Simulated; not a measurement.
# SrO: thermopower against doping

SrO in the hexagonal space group P6₃/mmc; a = 3.478 Å and c = 6.086 Å. The bands were computed in the unnamed code with r²SCAN on 18 × 18 × 8 k-points. The Boltzmann equation is solved for rigid bands with a constant relaxation time τ. The cell was relaxed with LDA.

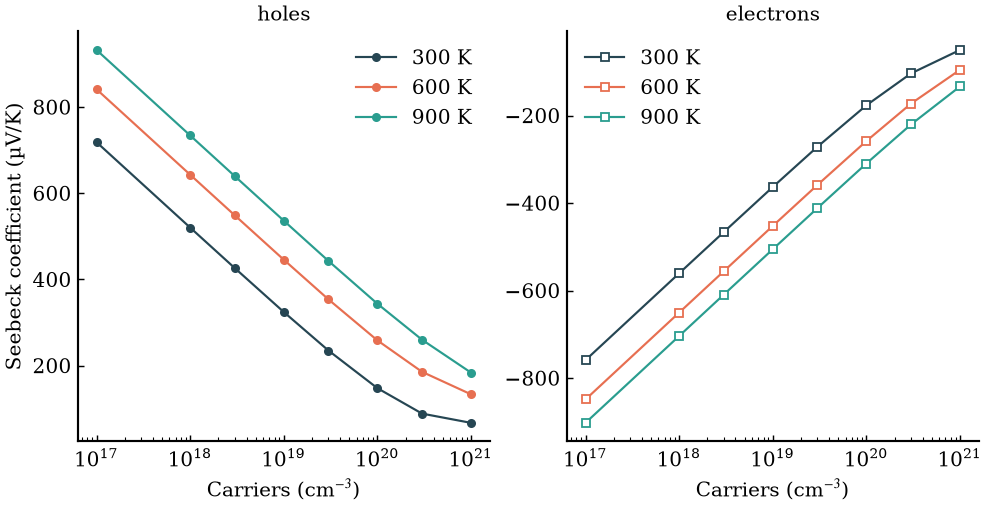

**Which carriers give the larger |S| at 300 K and 10²⁰ cm⁻³?** Electrons: 177 µV/K against 148 µV/K.

**What is S of holes at 10¹⁹ cm⁻³ and 300 K?** About 324 µV/K.

**What does heating to 900 K do to it?** |S| rises to 536 µV/K.

**Why does |S| fall with doping?** More carriers bring the Fermi level closer to the band of the holes or into it, so that each carries less energy relative to the Fermi level.

SrO normally takes another structure (Fm3̄m).

Wall times in the study that this comes from, which may hold more runs than are used here (unnamed code, r2SCAN, SrO, 4 atoms, k-mesh 9×9×4, cutoff 500 eV), all on 2 threads of Arm Neoverse V2, shared host:

| run | dense mesh | wall time |
| --- | --- | --- |
| SCF | – | 4 s |
| SCF, dense-mesh levels and bands, from a saved state | 18×18×8 | 15 s |
| SCF and states at listed k-points, from a saved state | – | 12 s |
